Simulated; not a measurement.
# How the magnetic order of FeNi melts

FeNi, trigonal, space group R3̄m (No. 166); a = 2.516 Å and c = 12.395 Å. Classical Heisenberg spins (432 of them), simulated by Monte Carlo with exchange couplings computed with PBEsol.

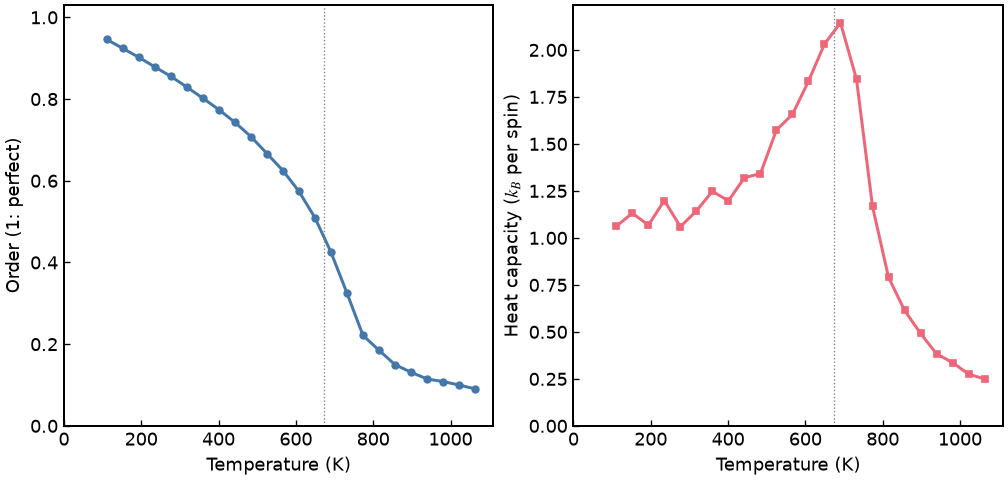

The heat capacity peaks near 674 K, where the ferromagnetic order breaks down; the grid of temperatures makes this uncertain by some 41 K. Mean-field theory with the same couplings puts the transition at 936 K, about 40 % higher, because it leaves out the fluctuations of neighbouring spins. Couplings and temperature belong to the order that was computed; the real material may order differently. Above the peak a little order remains because the simulated piece of crystal is finite, and the scatter of the points is statistical. Towards low temperature the heat capacity tends to one k_B per spin, not to zero: the spins are classical vectors.

The run says nothing on whether this crystal structure is the stable one.

Cost of the run (SCF, exchange couplings and bands, from a saved state, PBEsol, spin-polarised, FeNi, 2 atoms, k-mesh 16×16×16, cutoff 420 eV): 48 min of wall time on 2 threads of Arm Neoverse V2, shared host. The earlier runs whose files it reads are not counted.
